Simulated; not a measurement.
## Run report: Ti16BO31 (charge −1), single-point calculation (part 1 of 3)

System: Ti16BO31 (defect cell, 48 atoms in the cell, total charge −1).
Method: DFT PBE, scalar-relativistic, plane waves, PAW, spin-polarised.

The structure derives from a Materials Project entry.

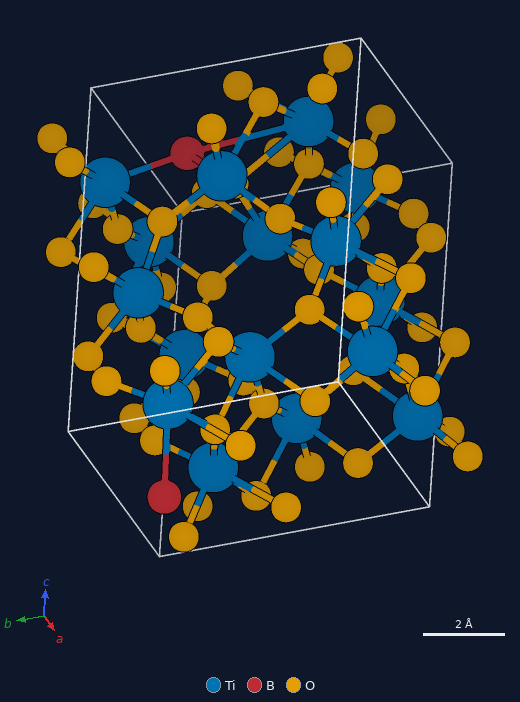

Figure 1. The structure (ball-and-stick view of the cell of the calculation, seen at an oblique angle; bonded neighbours outside the cell are drawn too). An atom can appear more than once, as a periodic image.

Summary

| quantity | value |
| --- | --- |
| outcome | converged |
| electrons treated | 382 |
| free energy | −57794.7509 eV |
| Fermi energy | 9.214 eV |
| gap on the k-point mesh | none (metallic) |
| net moment of the cell | 0.75 μB |
| integrated absolute moment | 1.01 μB |
| largest force (length of the vector) | 0.413 eV/Å |
| hardware | 4 threads of Arm Neoverse V2, 24 GiB of memory available, shared host |
| wall time | 4.5 min (CPU time 18 min) |
| peak memory | 3 GiB |

Remarks

The cell is charged and computed with a neutralising background, so its energy and pressure depend on the cell and aren't those of a real crystal. The k-point mesh is coarse for a cell of this size, so the results may not be converged.

Input
```yaml
crystal:
  lattice:
    - [0.0, -7.533873, 0.0]
    - [-4.225251, -1.883468, -6.328967]
    - [8.081903, -1.883468, -6.328967]
  atoms:
    - { symbol: Ti, position: [0.1763463263, 0.8377175216, 0.4444269866] }
    - { symbol: Ti, position: [0.6800351362, 0.8373001468, 0.4473122899] }
    - { symbol: Ti, position: [0.4194835086, 0.3323398989, 0.9581333719] }
    - { symbol: Ti, position: [0.9245687884, 0.3286631501, 0.9488025471] }
    - { symbol: Ti, position: [0.1486615605, 0.5426108896, 0.7316990484], spin: 0.2 }
    - { symbol: Ti, position: [0.4264425456, 0.0378396475, 0.2491803277] }
    - { symbol: Ti, position: [0.6667339309, 0.550094317, 0.7465448898] }
    - { symbol: Ti, position: [0.926466733, 0.0395068327, 0.2434138099] }
    - { symbol: Ti, position: [0.0704018855, 0.6585599072, 0.0565738338], spin: 0.09 }
    - { symbol: Ti, position: [0.5732976001, 0.6610731106, 0.0548601095] }
    - { symbol: Ti, position: [0.3239963449, 0.1640064586, 0.5510671686] }
    - { symbol: Ti, position: [0.8143038386, 0.16805796, 0.5570283187] }
    - { symbol: Ti, position: [0.0822691605, 0.9541475582, 0.7485637005], spin: 0.21 }
    - { symbol: Ti, position: [0.3228608844, 0.4575590778, 0.2563252068] }
    - { symbol: Ti, position: [0.5767423031, 0.9594256706, 0.7559730981] }
    - { symbol: Ti, position: [0.8222718562, 0.4535579036, 0.2582382803] }
    - { symbol: B, position: [0.2408323104, 0.7129369465, 0.8556189887], spin: 0.06 }
    - { symbol: O, position: [0.3440871531, 0.2533855411, 0.3716113357] }
    - { symbol: O, position: [0.5964142289, 0.7627133484, 0.8764144953] }
    - { symbol: O, position: [0.8419777144, 0.260497924, 0.377503893] }
    - { symbol: O, position: [0.1746495562, 0.0082092141, 0.2835527121] }
    - { symbol: O, position: [0.6748113331, 0.0075309219, 0.285323118] }
    - { symbol: O, position: [0.3830613025, 0.5841725982, 0.800183059] }
    - { symbol: O, position: [0.9141614554, 0.505638353, 0.7791161914] }
    - { symbol: O, position: [-0.0023315063, 0.8682309237, 0.1266460481] }
    - { symbol: O, position: [0.5000607371, 0.8590252162, 0.1356648022] }
    - { symbol: O, position: [0.280989111, 0.3624811207, 0.6295676455] }
    - { symbol: O, position: [0.7160580673, 0.3672182523, 0.6396141732] }
    - { symbol: O, position: [0.1276010949, 0.746662234, 0.6208188681] }
    - { symbol: O, position: [0.4079743844, 0.233420325, 0.1256386169] }
    - { symbol: O, position: [0.6591093109, 0.7439436252, 0.6266130912] }
    - { symbol: O, position: [0.9029324962, 0.2425920288, 0.1272582546] }
    - { symbol: O, position: [0.0814084116, 0.1024801329, 0.5665911403] }
    - { symbol: O, position: [0.3414357749, 0.5771755281, 0.0694640093] }
    - { symbol: O, position: [0.5918742543, 0.0861452414, 0.5589548586] }
    - { symbol: O, position: [0.8357945232, 0.5912101089, 0.0577287665] }
    - { symbol: O, position: [0.2471292944, 0.6345794626, 0.3693793291] }
    - { symbol: O, position: [0.7511891212, 0.6364631187, 0.3692352337] }
    - { symbol: O, position: [0.490758443, 0.1465232765, 0.8638033179] }
    - { symbol: O, position: [0.9969422364, 0.1315080978, 0.8712019355] }
    - { symbol: O, position: [0.1583124425, 0.4090411235, 0.9308529551] }
    - { symbol: O, position: [0.4110098231, 0.9067822476, 0.4376052829] }
    - { symbol: O, position: [0.6542420782, 0.408171477, 0.9315741633] }
    - { symbol: O, position: [0.9120550305, 0.912323764, 0.4336708226] }
    - { symbol: O, position: [0.0747864966, 0.4864685286, 0.2140579979] }
    - { symbol: O, position: [0.5764300966, 0.488390918, 0.2171603078] }
    - { symbol: O, position: [0.3311918879, 0.9886562312, 0.7080928822] }
    - { symbol: O, position: [0.8205742183, 0.9936676368, 0.7169361024] }
magnetization:
  spin_polarized: true
total_charge: -1
basis:
  ecutwfc: 420
  fft_grid_basis: typed
kpoints:
  mp_grid: { grid: [2, 2, 1] }
hamiltonian:
  xc: pbe
  pseudopotentials: { kind: paw }
scf:
  occupations: { method: gaussian, width: 0.05 }
output:
  forces: true
  stress: false
  eigenvalues: true
  bader: true
  write_density: true
  volumetric_format: npy
  populations: true
```

Command:
```bash
dft run input.yaml --threads 4 --pin off --max-ram 10240MiB --backend cpu --events-out ev --progress --plain --runs-dir out
```

Log
```
Engine: dft, aarch64-unknown-linux-gnu
Pseudopotentials: kind: paw
Pseudopotential: Ti, paw, valence charge 12, recommended cutoff 420 eV (normal), Ti.paw
Pseudopotential: B, paw, valence charge 3, recommended cutoff 420 eV (normal), B.paw
Pseudopotential: O, paw, valence charge 6, recommended cutoff 420 eV (normal), O.paw
Functional definition: PBE
  parameter kappa = 0.804
  parameter beta = 0.06672455060314922
  exchange = pbe_x(kappa = kappa, mu = beta*pi^2/3)
  correlation = pbe_c(beta = beta)
Crystal: 48 atoms, lattice volume = 586.825 Å³
Basis set: ecut = 420 eV, 11453 PW (Γ), exchange–correlation on 108×108×144 points (8 copies of the dense FFT grid, shifted against one another)
Bands: 240, of which v1, the nominal top of the filled ones, is band 191 counted from 1 (190 counted from 0)
Symmetry: 1 space group operations
Space group: P1 (ITA 1), of the structure as read, at distance tolerance 8.4e-5 Å
Magnetic group: BNS 1.1 (UNI 1), of the structure as read, at distance tolerance 8.4e-5 Å
k-points: 4
Non-local potential: Ti, projectors of the file, l = 0: 3, l = 1: 2, l = 2: 3, l = 3: 1
Non-local potential: B, projectors of the file, l = 0: 2, l = 1: 2, l = 2: 1
Non-local potential: O, projectors of the file, l = 0: 2, l = 1: 2, l = 2: 1
PAW form: soft (Blöchl's): semilocal exchange-correlation on the pseudo side does not see the compensation charge
PAW one-centre angular grid: Ti, 590 points (default); XC on 64 Gauss nodes
PAW one-centre angular grid: B, 110 points (default); XC on 64 Gauss nodes
PAW one-centre angular grid: O, 110 points (default); XC on 64 Gauss nodes
Initial density: superposition of atomic densities (chi_scale 0.1, normalization cell, long waves kept (reshape's long-wave potential 0.34 eV rms))
Starting moments: Σ|m| = 0.56 μB on 4 of 48 sites
Initial wavefunctions: pseudopotential atomic-orbital guess
Functional: x = pbe(κ = 0.804, μ = 0.2195149727645171), c = pbe(β = 0.06672455060314922)
SCF iter   1: F=—  HF=-57792.983044 eV  |F-HF|=—  |Δ(HF+E_count)|=         —  Δρ=2.98e-2 (↑2.86e-2 ↓2.98e-2)  dr2=2.94e1  dr2_m=3.80e-2  M=0.005 μB ∫|m|=0.084 μB  β_m=0.30  ethr=3.10e-3  ⟨swp⟩=5.0  Hψ=7118  notcnv=0  defer=101
Mixer restart at iter 1: flushing history
preconditioner: auto → Resta (q_TF=auto, 2.540 Å⁻¹)  ε∞=7.0  [insulator: Δε(μ)=0.166 eV  Ē_g=9.940 eV  σ=0.050 eV  W_gap=0.98  n_scr=158 (ndim 8)  ℏωp=24.4 eV  f_vac=0.042  D(μ)=0.57/eV (n_scr^D=0)  ε∞_Penn≈7.0]
spin=Collinear: Resta preconditioning applied to the charge; magnetization (m = ρ↑ − ρ↓) channel mixes plain (no charge-response kernel on spin).
SCF iter   2: F=—  HF=-57793.855436 eV  |F-HF|=—  |Δ(HF+E_count)|=   8.72e-1  Δρ=2.03e-2 (↑1.95e-2 ↓2.03e-2)  dr2=1.43e1  dr2_m=1.76e-2  M=0.021 μB ∫|m|=0.104 μB  β_m=0.53  ethr=3.10e-3  ⟨swp⟩=2.0  Hψ=2252  notcnv=0  defer=348
SCF iter   3: F=—  HF=-57795.197792 eV  |F-HF|=—  |Δ(HF+E_count)|=    1.34e0  Δρ=1.11e-2 (↑1.10e-2 ↓1.11e-2)  dr2=4.63e0  dr2_m=2.00e-3  M=0.003 μB ∫|m|=0.060 μB  β_m=0.53  ethr=3.10e-3  ⟨swp⟩=2.0  Hψ=2732  notcnv=0  defer=348
SCF iter   4: F=—  HF=-57794.225488 eV  |F-HF|=—  |Δ(HF+E_count)|=   9.72e-1  Δρ=6.07e-3 (↑4.93e-3 ↓6.07e-3)  dr2=1.26e0  dr2_m=8.90e-3  M=0.269 μB ∫|m|=0.325 μB  β_m=0.57  ethr=1.21e-3  ⟨swp⟩=2.2  Hψ=3068  notcnv=0  defer=302
SCF iter   5: F=—  HF=-57794.603420 eV  |F-HF|=—  |Δ(HF+E_count)|=   3.78e-1  Δρ=2.84e-3 (↑2.57e-3 ↓2.84e-3)  dr2=2.89e-1  dr2_m=2.09e-3  M=0.188 μB ∫|m|=0.313 μB  β_m=0.71  ethr=3.31e-4  ⟨swp⟩=2.1  Hψ=2779  notcnv=0  defer=302
SCF iter   6: F=—  HF=-57794.722765 eV  |F-HF|=—  |Δ(HF+E_count)|=   1.19e-1  Δρ=4.14e-3 (↑3.21e-3 ↓4.14e-3)  dr2=4.58e-1  dr2_m=1.61e-2  M=0.533 μB ∫|m|=0.651 μB  β_m=0.62  ethr=7.55e-5  ⟨swp⟩=2.5  Hψ=3106  notcnv=0  defer=285
SCF iter   7: F=—  HF=-57794.722448 eV  |F-HF|=—  |Δ(HF+E_count)|=   3.17e-4  Δρ=1.71e-3 (↑1.60e-3 ↓1.71e-3)  dr2=8.46e-2  dr2_m=2.27e-3  M=0.412 μB ∫|m|=0.634 μB  β_m=0.59  ethr=7.55e-5  ⟨swp⟩=2.2  Hψ=2775  notcnv=0  defer=285
SCF iter   8: F=—  HF=-57794.733850 eV  |F-HF|=—  |Δ(HF+E_count)|=   1.14e-2  Δρ=8.70e-4 (↑8.45e-4 ↓8.70e-4)  dr2=1.38e-2  dr2_m=1.75e-3  M=0.473 μB ∫|m|=0.734 μB  β_m=0.67  ethr=2.21e-5  ⟨swp⟩=2.0  Hψ=2754  notcnv=0  defer=285
SCF iter   9: F=—  HF=-57794.747322 eV  |F-HF|=—  |Δ(HF+E_count)|=   1.35e-2  Δρ=8.01e-4 (↑7.89e-4 ↓8.01e-4)  dr2=1.87e-2  dr2_m=7.19e-4  M=0.541 μB ∫|m|=0.829 μB  β_m=0.56  ethr=3.62e-6  ⟨swp⟩=2.0  Hψ=3539  notcnv=0  defer=285
SCF iter  10: F=—  HF=-57794.749115 eV  |F-HF|=—  |Δ(HF+E_count)|=   1.79e-3  Δρ=3.98e-4 (↑2.76e-4 ↓3.98e-4)  dr2=2.57e-3  dr2_m=2.89e-4  M=0.575 μB ∫|m|=0.885 μB  β_m=0.63  ethr=3.62e-6  ⟨swp⟩=2.0  Hψ=2802  notcnv=0  defer=286
SCF iter  11: F=—  HF=-57794.750307 eV  |F-HF|=—  |Δ(HF+E_count)|=   1.19e-3  Δρ=2.84e-4 (↑2.05e-4 ↓2.84e-4)  dr2=1.37e-3  dr2_m=1.14e-4  M=0.599 μB ∫|m|=0.915 μB  β_m=0.64  ethr=6.72e-7  ⟨swp⟩=2.0  Hψ=2987  notcnv=0  defer=285
SCF iter  12: F=—  HF=-57794.750640 eV  |F-HF|=—  |Δ(HF+E_count)|=   3.33e-4  Δρ=1.25e-4 (↑1.12e-4 ↓1.25e-4)  dr2=2.31e-4  dr2_m=2.58e-5  M=0.619 μB ∫|m|=0.935 μB  β_m=0.72  ethr=3.59e-7  ⟨swp⟩=2.1  Hψ=3153  notcnv=0  defer=284
SCF iter  13: F=—  HF=-57794.750757 eV  |F-HF|=—  |Δ(HF+E_count)|=   1.18e-4  Δρ=9.15e-5 (↑9.15e-5 ↓8.99e-5)  dr2=1.71e-4  dr2_m=1.06e-5  M=0.632 μB ∫|m|=0.941 μB  β_m=0.65  ethr=6.05e-8  ⟨swp⟩=2.0  Hψ=3368  notcnv=0  defer=284
SCF iter  14: F=—  HF=-57794.750760 eV  |F-HF|=—  |Δ(HF+E_count)|=   2.89e-6  Δρ=5.63e-5 (↑5.63e-5 ↓4.82e-5)  dr2=2.59e-5  dr2_m=9.26e-6  M=0.640 μB ∫|m|=0.944 μB  β_m=0.79  ethr=4.47e-8  ⟨swp⟩=2.0  Hψ=2752  notcnv=0  defer=284
SCF iter  15: F=—  HF=-57794.750868 eV  |F-HF|=—  |Δ(HF+E_count)|=   1.08e-4  Δρ=5.19e-5 (↑3.45e-5 ↓5.19e-5)  dr2=2.05e-5  dr2_m=6.61e-6  M=0.651 μB ∫|m|=0.944 μB  β_m=0.89  ethr=6.78e-9  ⟨swp⟩=2.0  Hψ=3416  notcnv=0  defer=284
SCF iter  16: F=—  HF=-57794.750883 eV  |F-HF|=—  |Δ(HF+E_count)|=   1.45e-5  Δρ=4.45e-5 (↑4.45e-5 ↓3.41e-5)  dr2=1.43e-5  dr2_m=5.90e-6  M=0.665 μB ∫|m|=0.946 μB  β_m=0.94  ethr=5.36e-9  ⟨swp⟩=2.0  Hψ=3416  notcnv=0  defer=284
SCF iter  17: F=—  HF=-57794.750898 eV  |F-HF|=—  |Δ(HF+E_count)|=   1.54e-5  Δρ=4.77e-5 (↑4.77e-5 ↓4.77e-5)  dr2=3.68e-5  dr2_m=4.92e-6  M=0.677 μB ∫|m|=0.948 μB  β_m=0.26  ethr=3.74e-9  ⟨swp⟩=2.0  Hψ=3415  notcnv=0  defer=284
SCF iter  18: F=—  HF=-57794.750902 eV  |F-HF|=—  |Δ(HF+E_count)|=   3.70e-6  Δρ=2.87e-5 (↑2.82e-5 ↓2.87e-5)  dr2=1.64e-6  dr2_m=3.97e-6  M=0.688 μB ∫|m|=0.951 μB  β_m=0.69  ethr=3.74e-9  ⟨swp⟩=2.0  Hψ=3415  notcnv=0  defer=284
SCF iter  19: F=—  HF=-57794.750907 eV  |F-HF|=—  |Δ(HF+E_count)|=   5.10e-6  Δρ=2.86e-5 (↑2.86e-5 ↓2.52e-5)  dr2=2.87e-6  dr2_m=3.52e-6  M=0.693 μB ∫|m|=0.953 μB  β_m=0.69  ethr=4.30e-10  ⟨swp⟩=2.0  Hψ=3436  notcnv=0  defer=284
SCF iter  20: F=—  HF=-57794.750924 eV  |F-HF|=—  |Δ(HF+E_count)|=   1.71e-5  Δρ=2.30e-5 (↑1.86e-5 ↓2.30e-5)  dr2=3.91e-6  dr2_m=1.75e-6  M=0.719 μB ∫|m|=0.968 μB  β_m=0.58  ethr=4.30e-10  ⟨swp⟩=3.0  Hψ=4222  notcnv=0  defer=285
SCF iter  21: F=—  HF=-57794.750933 eV  |F-HF|=—  |Δ(HF+E_count)|=   9.29e-6  Δρ=1.90e-5 (↑1.90e-5 ↓1.01e-5)  dr2=4.24e-6  dr2_m=5.91e-7  M=0.742 μB ∫|m|=0.984 μB  β_m=0.76  ethr=4.30e-10  ⟨swp⟩=3.0  Hψ=3847  notcnv=0  defer=286
SCF iter  22: F=—  HF=-57794.750935 eV  |F-HF|=—  |Δ(HF+E_count)|=   1.60e-6  Δρ=9.42e-6 (↑5.47e-6 ↓9.42e-6)  dr2=8.47e-7  dr2_m=1.86e-7  M=0.747 μB ∫|m|=0.989 μB  β_m=0.88  ethr=4.30e-10  ⟨swp⟩=2.0  Hψ=3445  notcnv=0  defer=286
SCF iter  23: F=—  HF=-57794.750935 eV  |F-HF|=—  |Δ(HF+E_count)|=   5.51e-7  Δρ=1.01e-5 (↑1.01e-5 ↓7.31e-6)  dr2=2.06e-6  dr2_m=8.83e-8  M=0.748 μB ∫|m|=0.990 μB  β_m=0.70  ethr=2.22e-10  ⟨swp⟩=2.0  Hψ=3432  notcnv=0  defer=286
SCF iter  24: F=—  HF=-57794.750935 eV  |F-HF|=—  |Δ(HF+E_count)|=   8.17e-8  Δρ=3.10e-6 (↑3.10e-6 ↓2.52e-6)  dr2=7.80e-8  dr2_m=3.07e-8  M=0.750 μB ∫|m|=0.991 μB  β_m=0.85  ethr=2.22e-10  ⟨swp⟩=2.0  Hψ=3370  notcnv=0  defer=286
SCF iter  25: F=—  HF=-57794.750935 eV  |F-HF|=—  |Δ(HF+E_count)|=   1.12e-7  Δρ=2.55e-6 (↑2.55e-6 ↓2.25e-6)  dr2=1.28e-7  dr2_m=7.59e-9  M=0.751 μB ∫|m|=0.993 μB  β_m=0.85  ethr=2.04e-11  ⟨swp⟩=2.0  Hψ=3445  notcnv=0  defer=286
SCF iter  26: F=—  HF=-57794.750935 eV  |F-HF|=—  |Δ(HF+E_count)|=   9.70e-9  Δρ=1.52e-6 (↑1.39e-6 ↓1.52e-6)  dr2=5.79e-8  dr2_m=1.74e-9  M=0.751 μB ∫|m|=0.993 μB  β_m=0.73  ethr=2.04e-11  ⟨swp⟩=2.0  Hψ=3399  notcnv=0  defer=286
SCF iter  27: F=—  HF=-57794.750935 eV  |F-HF|=—  |Δ(HF+E_count)|=   2.76e-9  Δρ=7.04e-7 (↑6.70e-7 ↓7.04e-7)  dr2=1.01e-8  dr2_m=5.51e-10  M=0.751 μB ∫|m|=0.993 μB  β_m=0.67  ethr=1.52e-11  ⟨swp⟩=10.9  Hψ=7985  notcnv=0
SCF iter  28: F=-57794.750935 eV  HF=-57794.750935 eV  |F-HF|=6.96e-9  |Δ(HF+E_count)|=   2.92e-9  Δρ=5.38e-7 (↑5.38e-7 ↓4.08e-7)  dr2=8.82e-9  dr2_m=1.79e-10  M=0.751 μB ∫|m|=0.993 μB  ethr=2.66e-12  ⟨swp⟩=2.0  Hψ=3482  notcnv=0
SCF 1 converged in 28 iterations: F = -57794.750935 eV  dr2 = 8.82e-9
  greatest PAW one-centre occupation: 0.999 electrons in one spin orbital (limit 2), on the Ti atom at site 5 (counted from 0), in its partial waves of l = 0
Starting moments: Σ|m| = 32.06 μB on 17 of 48 sites
```
